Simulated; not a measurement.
# MgO: band edges and thermopower

Periclase (MgO) in the cubic space group Fm3̄m; a = 4.217 Å. Bands from the unnamed code (PBEsol, 24 × 24 × 24 k-points) were interpolated to a fine mesh. The Boltzmann equation is solved for rigid bands with a constant relaxation time τ. The cell is the measured one.

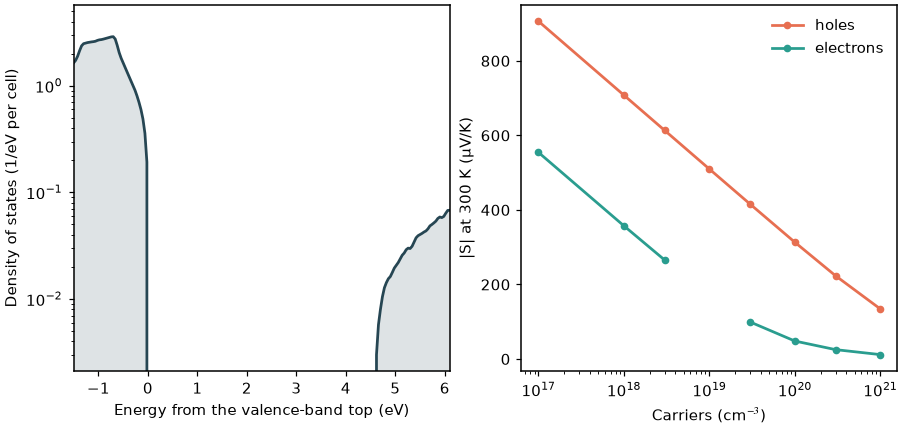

The computed gap is 4.60 eV; gaps from PBEsol are as a rule too small. Within 0.3 eV of the edges of the gap the cell has 0.18 states below and 0.0031 above, both spins counted. Where an edge holds more states, the same number of carriers leaves the Fermi level further out of the band, so |S| is larger for holes: 313 against 48 µV/K for electrons at 10²⁰ cm⁻³. A crystal with so wide a gap can hardly be doped like this; the curves show what its bands alone would give. Points that the mesh of k-points doesn't resolve are missing.

Wall times in the study that this comes from, which may hold more runs than are used here (unnamed code, PBEsol, MgO, 2 atoms, cutoff 420 eV), all on 4 threads of Arm Neoverse V2, shared host:

| run | k-mesh | dense mesh | wall time |
| --- | --- | --- | --- |
| SCF | 8×8×8 | – | 0.29 s |
| SCF | 10×10×10 | – | 0.42 s |
| SCF, dense-mesh levels and bands, from a saved state | 10×10×10 | 24×24×24 | 1.4 s |
| SCF and states at listed k-points, from a saved state | 10×10×10 | – | 0.66 s |
